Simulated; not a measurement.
# LuHg: vibrational heat capacity

LuHg, cubic, space group Pm3̄m (No. 221), with a = 3.590 Å. The phonons behind the curve were computed with PBEsol by density-functional perturbation theory on 4 × 4 × 4 wavevectors (a plane-wave cutoff of 420 eV and 12 × 12 × 12 k-points), at the computed lattice constants.

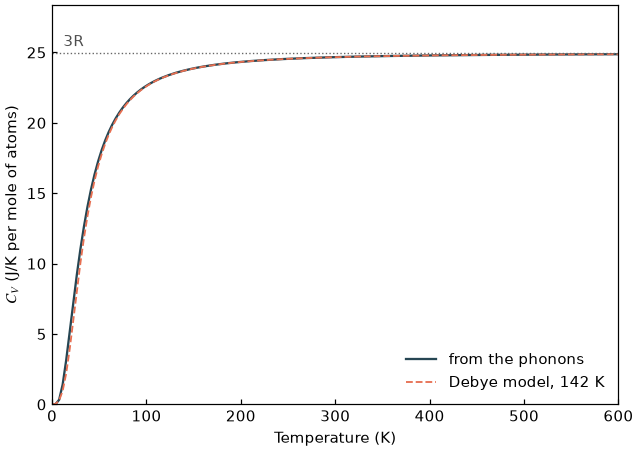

At 300 K the heat capacity is 24.7 J/K per mole of atoms, 99 % of the classical 3R = 24.9. Half of 3R is reached at 33 K and 90 % at 96 K. The highest phonon frequency is 120 cm⁻¹, which corresponds to 173 K: far below that temperature the stiffest modes are hardly excited. The dashed line is a Debye model with 142 K, taken from the second moment of the spectrum. It departs most near 22 K, where it is 1.3 J/K lower than the sum over the computed modes. All of this is harmonic, at constant volume.

Run time: 9 min on 4 threads of Arm Neoverse V2, shared host (DFPT phonons, PBEsol, LuHg, 2 atoms, k-mesh 12×12×12, cutoff 420 eV, q-mesh 4×4×4).
